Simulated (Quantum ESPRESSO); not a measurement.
# SnS2 (P6_3mc): phonons by level of theory

How much do the vibrations of SnS2 (P6_3mc) move from one level of theory to another?

Program: Quantum ESPRESSO 7.5. Level of theory: DFT LDA, scalar-relativistic, plane waves, PseudoDojo norm-conserving pseudopotentials. Results are calculated unless marked as measured.

## Step 1: The starting structure

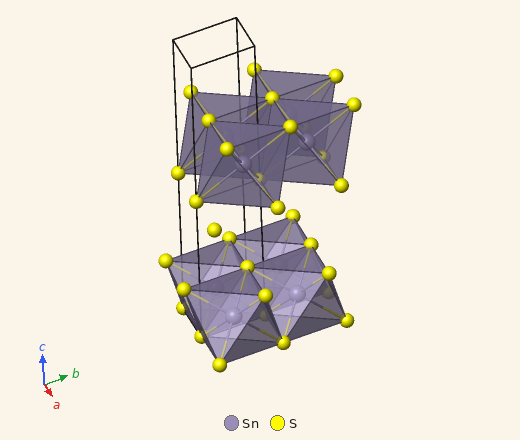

Start, viewed slightly off an axis; tin purple, sulfur yellow. 2×2×1 cells are drawn. Bonds to atoms that aren't drawn are left out. Some periodic images of atoms are drawn too.

Structure file:

```cif
data_structure
_symmetry_space_group_name_H-M 'P6_3mc'
_symmetry_Int_Tables_number 186
_cell_length_a 3.6758
_cell_length_b 3.6758
_cell_length_c 12.3389
_cell_angle_alpha 90.000
_cell_angle_beta 90.000
_cell_angle_gamma 120.000
_cell_volume 144.39
loop_
_atom_site_label
_atom_site_type_symbol
_atom_site_symmetry_multiplicity
_atom_site_Wyckoff_symbol
_atom_site_fract_x
_atom_site_fract_y
_atom_site_fract_z
_atom_site_occupancy
Sn1 Sn 2 b 0.33333 0.66667 0.62501 1
S1 S 2 b 0.66667 0.33333 0.74340 1
S2 S 2 a 0.00000 0.00000 0.00659 1
```

## Step 2: A first look

Before anything dear is run, a loose run with smearing shows whether this is a metal and how far the cell is from rest.

probe.in

```
&control
   calculation = 'scf'
   prefix = 'x'
   outdir = './tmp'
   pseudo_dir = './pseudo'
   tprnfor = .true.
   tstress = .true.
   verbosity = 'high'
/
&system
   ibrav = 4
   celldm(1) = 6.94634388
   celldm(3) = 3.3567635
   nat = 6
   ntyp = 2
   ecutwfc = 72.0
   occupations = 'smearing'
   smearing = 'gaussian'
   degauss = 0.01
/
&electrons
   conv_thr = 1.0d-07
   mixing_beta = 0.7
   electron_maxstep = 100
/
ATOMIC_SPECIES
 Sn    118.7100  Sn.upf
 S      32.0600  S.upf
ATOMIC_POSITIONS crystal
 Sn     0.333333330   0.666666670   0.625010070
 Sn     0.666666670   0.333333330   0.125010070
 S      0.666666670   0.333333330   0.743404120
 S      0.333333330   0.666666670   0.243404120
 S      0.000000000   0.000000000   0.006587810
 S      0.000000000   0.000000000   0.506587810
K_POINTS automatic
 6 6 2 0 0 0
```

Run with:

```
> OMP_NUM_THREADS=1 mpirun -n 4 pw.x -nk 4 -in probe.in > probe.out
```

The program printed:

```text
[banners, grids, parts of the stress and lines that vanish by symmetry left out]
Program PWSCF v.7.5
     bravais-lattice index     =            4
     lattice parameter (alat)  =       6.9463  a.u.
[...]
kinetic-energy cutoff     =      72.0000  Ry
     charge density cutoff     =     288.0000  Ry
     scf convergence threshold =      1.0E-07
[...]
Exchange-correlation= SLA  PW   NOGX NOGC
                           (   1   4   0   0   0   0   0)
[...]
12 Sym. Ops. (no inversion) found ( 6 have fractional translation)
[...]
(     0          1          0      )
                  (     0          0          1      )
[...]
(  0.0000000  1.0000000  0.0000000 )
                  (  0.0000000  0.0000000  1.0000000 )
[...]
(     0         -1          0      )       (  0.0000000 )
[...]
number of k points=    14  Gaussian smearing, width (Ry)=  0.0100
[...]
End of self-consistent calculation
[...]
the Fermi energy is     6.1099 ev
!    total energy              =    -402.94912815 Ry
[...]
convergence has been achieved in   8 iterations
[...]
atom    1 type  1   force =     0.00000000    0.00000000   -0.00000141
     atom    2 type  1   force =     0.00000000    0.00000000   -0.00000141
     atom    3 type  2   force =     0.00000000    0.00000000   -0.00189686
     atom    4 type  2   force =    -0.00000000   -0.00000000   -0.00189686
     atom    5 type  2   force =     0.00000000    0.00000000    0.00189827
     atom    6 type  2   force =    -0.00000000   -0.00000000    0.00189827
[...]
Total force =     0.003795     Total SCF correction =     0.000530
[...]
total   stress  (Ry/bohr**3)                   (kbar)     P=      -21.12
[...]
XML data file, charge density, pseudopotentials, collected wavefunctions

   JOB DONE.
```

Run time: 18 s. Hardware: 4 MPI ranks of Arm Neoverse V2, shared host.

Read from the output:

```
volume per atom   : 24.06 Å³
pressure          : -2.112 GPa
gap on the k-mesh : 1.219 eV
```

A gap of 1.2 eV opens on this mesh, so the crystal is taken as an insulator; the start stands at -2.1 GPa.

## Step 3: Relaxation

The relaxation runs at a cutoff a fifth above that of the response, since stress converges more slowly with the basis than frequencies do. Forces and stress are brought to rest with tight thresholds.

relax.in

```
&control
   calculation = 'vc-relax'
   prefix = 'x'
   outdir = './tmp'
   pseudo_dir = './pseudo'
   tprnfor = .true.
   tstress = .true.
   forc_conv_thr = 2.0d-05
   etot_conv_thr = 1.0d-07
   nstep = 40
/
&system
   ibrav = 4
   celldm(1) = 6.94634388
   celldm(3) = 3.3567635
   nat = 6
   ntyp = 2
   ecutwfc = 86
   occupations = 'fixed'
   nbnd = 28
/
&electrons
   conv_thr = 1.0d-11
   mixing_beta = 0.7
   electron_maxstep = 100
/
&ions
/
&cell
   press_conv_thr = 0.2
/
ATOMIC_SPECIES
 Sn    118.7100  Sn.upf
 S      32.0600  S.upf
ATOMIC_POSITIONS crystal
 Sn     0.333333330   0.666666670   0.625010070
 Sn     0.666666670   0.333333330   0.125010070
 S      0.666666670   0.333333330   0.743404120
 S      0.333333330   0.666666670   0.243404120
 S      0.000000000   0.000000000   0.006587810
 S      0.000000000   0.000000000   0.506587810
K_POINTS automatic
 6 6 2 0 0 0
```

Run with:

```
> OMP_NUM_THREADS=1 mpirun -n 4 pw.x -nk 4 -in relax.in > relax.out
```

The program printed:

```text
[banners, grids, parts of the stress and lines that vanish by symmetry left out]
[banner, memory and clock lines left out]
Program PWSCF v.7.5

[...]
kinetic-energy cutoff     =      86.0000  Ry
     charge density cutoff     =     344.0000  Ry
     scf convergence threshold =      1.0E-11
[...]
energy convergence thresh.=      1.0E-07
     force convergence thresh. =      2.0E-05
     press convergence thresh. =      2.0E-01
     Exchange-correlation= SLA  PW   NOGX NOGC
                           (   1   4   0   0   0   0   0)
[...]
12 Sym. Ops. (no inversion) found ( 6 have fractional translation)
[...]
number of k points=    14
[...]
End of self-consistent calculation
[...]
highest occupied, lowest unoccupied level (ev):     5.5094    6.7286
!    total energy              =    -402.94917997 Ry
[...]
convergence has been achieved in  13 iterations
[...]
atom    1 type  1   force =     0.00000000    0.00000000    0.00004003
     atom    2 type  1   force =     0.00000000    0.00000000    0.00004003
     atom    3 type  2   force =     0.00000000    0.00000000   -0.00195762
     atom    4 type  2   force =     0.00000000    0.00000000   -0.00195762
     atom    5 type  2   force =     0.00000000    0.00000000    0.00191759
     atom    6 type  2   force =     0.00000000    0.00000000    0.00191759
     Total force =     0.003876     Total SCF correction =     0.000008
[...]
total   stress  (Ry/bohr**3)                   (kbar)     P=      -21.12
[...]
number of bfgs steps    =   0
[...]
CELL_PARAMETERS (alat=  6.94634388)
[...]
ATOMIC_POSITIONS (crystal)
Sn               0.3333333300        0.6666666700        0.6250117867
Sn               0.6666666700        0.3333333300        0.1250117867
S                0.6666666700        0.3333333300        0.7433201642
S                0.3333333300        0.6666666700        0.2433201642
[...]
New effective cutoffs (rho, wfc):  346.66   86.67
[...]
End of self-consistent calculation
[...]
highest occupied, lowest unoccupied level (ev):     5.6397    6.8840
!    total energy              =    -402.95042922 Ry
[...]
convergence has been achieved in   8 iterations
[...]
atom    1 type  1   force =     0.00000000   -0.00000000    0.00001010
     atom    2 type  1   force =    -0.00000000    0.00000000    0.00001010
     atom    3 type  2   force =     0.00000000   -0.00000000    0.00223931
     atom    4 type  2   force =    -0.00000000    0.00000000    0.00223931
     atom    5 type  2   force =     0.00000000    0.00000000   -0.00224941
     atom    6 type  2   force =     0.00000000    0.00000000   -0.00224941
     Total force =     0.004489     Total SCF correction =     0.000004
[...]
total   stress  (Ry/bohr**3)                   (kbar)     P=      -12.80
[...]
number of bfgs steps    =   1
[...]
CELL_PARAMETERS (alat=  6.94634388)
[...]
ATOMIC_POSITIONS (crystal)
[...]
New effective cutoffs (rho, wfc):  350.85   87.72
[...]
End of self-consistent calculation
[...]
highest occupied, lowest unoccupied level (ev):     5.8488    7.1051
!    total energy              =    -402.95130063 Ry
[...]
convergence has been achieved in   8 iterations
[...]
atom    1 type  1   force =     0.00000000    0.00000000   -0.00001541
     atom    2 type  1   force =     0.00000000    0.00000000   -0.00001541
[...]
number of bfgs steps    =  13
[...]
highest occupied, lowest unoccupied level (ev):     7.1628    7.9691
!    total energy              =    -402.95523054 Ry
[...]
convergence has been achieved in   8 iterations
[...]
Total force =     0.000249     Total SCF correction =     0.000002
[...]
total   stress  (Ry/bohr**3)                   (kbar)     P=       -0.39
[...]
number of bfgs steps    =  14
[...]
highest occupied, lowest unoccupied level (ev):     7.1648    7.9740
!    total energy              =    -402.95523129 Ry
[...]
convergence has been achieved in   7 iterations
[...]
Total force =     0.000095     Total SCF correction =     0.000001
[...]
total   stress  (Ry/bohr**3)                   (kbar)     P=       -0.02
[...]
number of bfgs steps    =  15
[...]
New effective cutoffs (rho, wfc):  400.92  100.35
[...]
highest occupied, lowest unoccupied level (ev):     7.1653    7.9747
!    total energy              =    -402.95523131 Ry
[...]
convergence has been achieved in   6 iterations
[...]
Total force =     0.000038     Total SCF correction =     0.000001
[...]
total   stress  (Ry/bohr**3)                   (kbar)     P=        0.00
[...]
number of bfgs steps    =  16
[...]
small trust_radius: resetting bfgs history
[...]
CELL_PARAMETERS (alat=  6.94634388)
[...]
ATOMIC_POSITIONS (crystal)
[...]
New effective cutoffs (rho, wfc):  400.92  100.35
[...]
End of self-consistent calculation
[...]
highest occupied, lowest unoccupied level (ev):     7.1653    7.9747
!    total energy              =    -402.95523131 Ry
[...]
convergence has been achieved in   5 iterations
[...]
atom    5 type  2   force =    -0.00000000    0.00000000    0.00000382
     atom    6 type  2   force =    -0.00000000   -0.00000000    0.00000382
     Total force =     0.000019     Total SCF correction =     0.000000
[...]
total   stress  (Ry/bohr**3)                   (kbar)     P=        0.00
[...]
bfgs converged in  18 scf cycles and  17 bfgs steps
[...]
End of BFGS Geometry Optimization
     Final enthalpy           =    -402.9552313135 Ry
     File ./tmp/x.bfgs deleted, as requested
[...]
CELL_PARAMETERS (alat=  6.94634388)
[...]
ATOMIC_POSITIONS (crystal)
[...]
S                0.0000000000        0.0000000000       -0.0037109670
S               -0.0000000000       -0.0000000000        0.4962890330
[...]
Final scf calculation at the relaxed structure.
[...]
kinetic-energy cutoff     =      86.0000  Ry
     charge density cutoff     =     344.0000  Ry
     scf convergence threshold =      1.0E-13
[...]
press convergence thresh. =      2.0E-01
     Exchange-correlation= SLA  PW   NOGX NOGC
                           (   1   4   0   0   0   0   0)
[...]
12 Sym. Ops. (no inversion) found ( 6 have fractional translation)
[...]
number of k points=    14
[...]
End of self-consistent calculation
[...]
highest occupied, lowest unoccupied level (ev):     7.1653    7.9747
!    total energy              =    -402.95522293 Ry
[...]
convergence has been achieved in  17 iterations
[...]
atom    1 type  1   force =     0.00000000    0.00000000   -0.00001086
     atom    2 type  1   force =     0.00000000   -0.00000000   -0.00001086
     atom    3 type  2   force =    -0.00000000   -0.00000000    0.00000690
     atom    4 type  2   force =     0.00000000    0.00000000    0.00000690
     atom    5 type  2   force =     0.00000000    0.00000000    0.00000396
     atom    6 type  2   force =     0.00000000    0.00000000    0.00000396
     Total force =     0.000019     Total SCF correction =     0.000000
[...]
total   stress  (Ry/bohr**3)                   (kbar)     P=       -0.01
[...]
XML data file, charge density, pseudopotentials, collected wavefunctions
```

The job ended after 8.1 min (4 MPI ranks; 33 min of CPU time).

The steps of the relaxation:

```csv
step,energy less that of the first step (eV),largest force (eV/Å),pressure (GPa),volume (Å³)
1,0.0000,0.0503,-2.11,144.39
2,-0.0170,0.0578,-1.28,142.84
3,-0.0289,0.1767,-0.16,140.60
4,-0.0324,0.1801,0.12,139.74
5,-0.0380,0.1308,0.28,138.51
6,-0.0424,0.0464,0.17,137.53
7,-0.0462,0.0216,-0.05,136.87
8,-0.0499,0.0588,-0.20,136.31
9,-0.0553,0.0899,-0.32,135.49
10,-0.0628,0.1155,-0.41,134.29
11,-0.0722,0.1307,-0.42,132.54
12,-0.0797,0.1173,-0.27,130.11
13,-0.0812,0.0796,-0.29,130.40
14,-0.0822,0.0217,-0.15,130.64
15,-0.0823,0.0036,-0.04,130.58
16,-0.0823,0.0013,0.00,130.54
17,-0.0823,0.0006,0.00,130.53
18,-0.0823,0.0003,0.00,130.53
19,-0.0822,0.0003,0.00,130.53
```

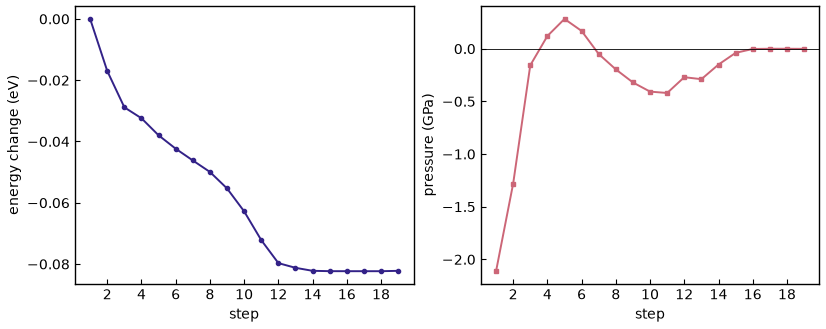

Energy and pressure along the relaxation.

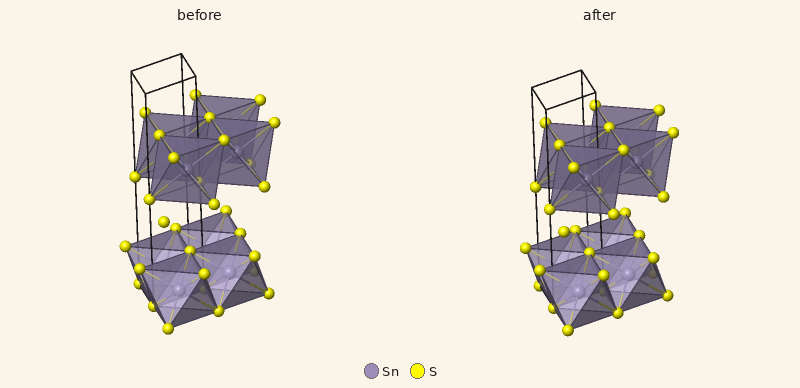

The structure before and after the relaxation, drawn at the same scale. Bonds to atoms that aren't drawn are left out.

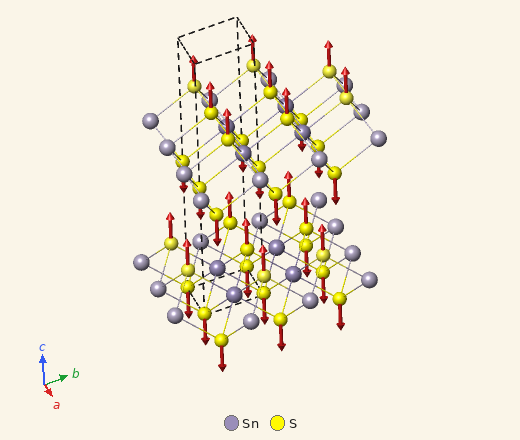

Displacements in the relaxation, exaggerated, measured against the changing cell; the longest in the cell stands for 0.12 Å. 2×2×1 cells are drawn. Some periodic images of atoms are drawn too.

```csv
"conventional cell, symmetrised",before,after,change
a (Å),3.676,3.636,-1.1 %
b (Å),3.676,3.636,-1.1 %
c (Å),12.339,11.403,-7.6 %
volume (Å³/atom),24.06,21.76,-9.6 %
```

The atoms that moved most (Å, as changes of fractional coordinates times the final cell):

```csv
atom,dx,dy,dz,length
S5,0.000,0.000,-0.117,0.117
S6,0.000,0.000,-0.117,0.117
S4,0.000,0.000,0.116,0.116
S3,0.000,0.000,0.116,0.116
```

Final coordinates:

```cif
data_structure
_symmetry_space_group_name_H-M 'P 1'
_symmetry_Int_Tables_number 1
_cell_length_a 3.6356
_cell_length_b 3.6356
_cell_length_c 11.4033
_cell_angle_alpha 90.000
_cell_angle_beta 90.000
_cell_angle_gamma 120.000
_cell_volume 130.53
loop_
_atom_site_label
_atom_site_type_symbol
_atom_site_fract_x
_atom_site_fract_y
_atom_site_fract_z
_atom_site_occupancy
Sn1 Sn 0.33333 0.66667 0.62511 1
Sn2 Sn 0.66667 0.33333 0.12511 1
S3 S 0.66667 0.33333 0.75360 1
S4 S 0.33333 0.66667 0.25360 1
S5 S 0.00000 0.00000 0.99629 1
S6 S 0.00000 0.00000 0.49629 1
```

The last row of the table of steps is pw.x's closing run on a basis chosen anew for the final cell, so its energy can jump.

Read from the output:

```
volume per atom   : 21.76 Å³
pressure          : -0.001 GPa
gap on the k-mesh : 0.8094 eV
```

The volume changes by -9.6 % from the cell with which this run began.

## Step 4: Self-consistent run for the response

The response is built on this ground state, so it is converged far tighter than an energy would need. With a gap, occupations are fixed, which also allows the response to an electric field.

scf.in

```
&control
   calculation = 'scf'
   prefix = 'x'
   outdir = './tmp'
   pseudo_dir = './pseudo'
   tprnfor = .true.
   tstress = .true.
/
&system
   ibrav = 4
   celldm(1) = 6.87035074
   celldm(3) = 3.13654306
   nat = 6
   ntyp = 2
   ecutwfc = 72.0
   occupations = 'fixed'
   nbnd = 28
/
&electrons
   conv_thr = 1.0d-12
   mixing_beta = 0.7
   electron_maxstep = 100
/
ATOMIC_SPECIES
 Sn    118.7100  Sn.upf
 S      32.0600  S.upf
ATOMIC_POSITIONS crystal
 Sn     0.333333333   0.666666667   0.625112586
 Sn     0.666666667   0.333333333   0.125112586
 S      0.666666667   0.333333333   0.753600381
 S      0.333333333   0.666666667   0.253600381
 S      0.000000000   0.000000000  -0.003710967
 S      0.000000000   0.000000000   0.496289033
K_POINTS automatic
 6 6 2 0 0 0
```

Run with:

```
> OMP_NUM_THREADS=1 mpirun -n 4 pw.x -nk 4 -in scf.in > scf.out
```

The program printed:

```text
[banners, grids, parts of the stress and lines that vanish by symmetry left out]
[banner, memory and clock lines left out]
Program PWSCF v.7.5

[...]
kinetic-energy cutoff     =      72.0000  Ry
     charge density cutoff     =     288.0000  Ry
     scf convergence threshold =      1.0E-12
[...]
Exchange-correlation= SLA  PW   NOGX NOGC
                           (   1   4   0   0   0   0   0)
[...]
12 Sym. Ops. (no inversion) found ( 6 have fractional translation)
[...]
number of k points=    14
[...]
End of self-consistent calculation
[...]
highest occupied, lowest unoccupied level (ev):     7.1653    7.9747
!    total energy              =    -402.95517117 Ry
[...]
convergence has been achieved in  14 iterations
[...]
atom    1 type  1   force =     0.00000000    0.00000000   -0.00001091
     atom    2 type  1   force =    -0.00000000    0.00000000   -0.00001091
     atom    3 type  2   force =     0.00000000    0.00000000    0.00000663
     atom    4 type  2   force =     0.00000000    0.00000000    0.00000663
     atom    5 type  2   force =    -0.00000000    0.00000000    0.00000428
     atom    6 type  2   force =     0.00000000    0.00000000    0.00000428
     Total force =     0.000019     Total SCF correction =     0.000002
[...]
total   stress  (Ry/bohr**3)                   (kbar)     P=       -0.07
[...]
XML data file, charge density, pseudopotentials, collected wavefunctions
```

The job ended after 24 s (4 MPI ranks; 96 s of CPU time).

This step gave:

```
pressure : -0.007000 GPa
```

The cell stands at -0.0070 GPa, close enough for phonons.

(Part 1 of 5 ends here.)

[Host names and launcher messages were left out of these logs when they were recorded.]

[Logs are printed without paths, hosts, clocks, repeated set-up lines and the standing remarks that a program may print on its own settings, such as how far it seeks lower states.]

[Hosts, paths, dates, database ids (printed as entryN), source tags and the programs' standing remarks are cut or masked in the printed files.]
